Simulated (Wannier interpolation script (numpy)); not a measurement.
# How MoP turns charge current into spin current

MoP, hexagonal, space group P6̄m2 (No. 187), with a = 3.223 Å and c = 3.191 Å. The run is a PBE calculation with spin–orbit coupling in Quantum ESPRESSO; Wannier functions (5 × 5 × 4 k-points) carry it to the 95 × 95 × 76 points of the sum, with Fermi occupations at 300 K. σ^z_xy is the flow along x of spin along z, driven by a field along y. Values are in (ħ/e) S/cm and double in the other common unit, ħ/2e. Here x lies along a and z along c.

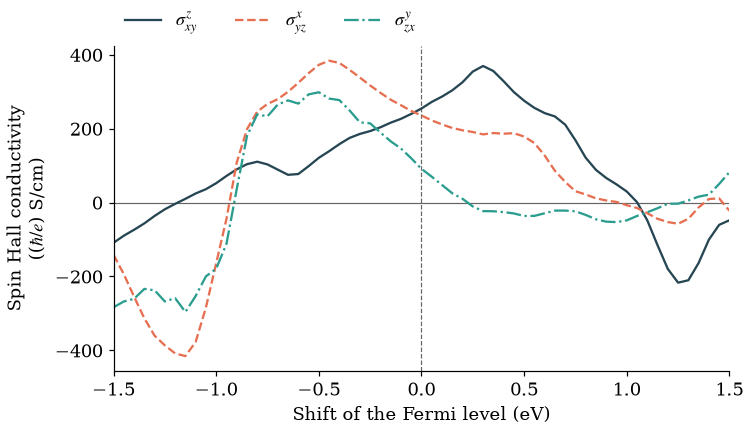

The component σ^z_xy of the neutral crystal, at zero shift, is 255 (ħ/e) S/cm. Within 0.1 eV to either side it lies between 227 and 287 (ħ/e) S/cm. σ^z_xy changes sign at about −1.20 and +1.05 eV. σ^z_xy lies farthest from zero at +0.30 eV, with 370 (ħ/e) S/cm. Other potentials or Wannier functions can move such values by a tenth or more. Small kinks in the curve can come from the finite mesh. The other components shown are σ^x_yz = 236 and σ^y_zx = 91 (ħ/e) S/cm at the Fermi level, so the response depends on how spin and current lie to the crystal axes. The shift moves the filling alone; the bands stay those of the pure crystal. Impurity scattering (skew scattering, side jump) isn't included.

Wall times in the study that this comes from, which may hold more runs than are used here (PBE, spin-orbit, MoP, 2 atoms, cutoff 925.2 eV), on shared hosts:

| program | run | k-mesh | hardware | wall time |
| --- | --- | --- | --- | --- |
| Quantum ESPRESSO's pw.x | SCF | 8×8×7 | 4 MPI ranks of Arm Neoverse V1 | 16 s |
| Quantum ESPRESSO's pw.x | states at fixed density | 5×5×4 | 4 MPI ranks of Arm Neoverse V1 | 75 s |
| Wannier interpolation script | sums over meshes up to 95×95×76 | 5×5×4 | 4 threads of Arm Neoverse V1 | 35 s |

Each time is that of one step. Some steps read the files of earlier runs, which need not all be listed here.
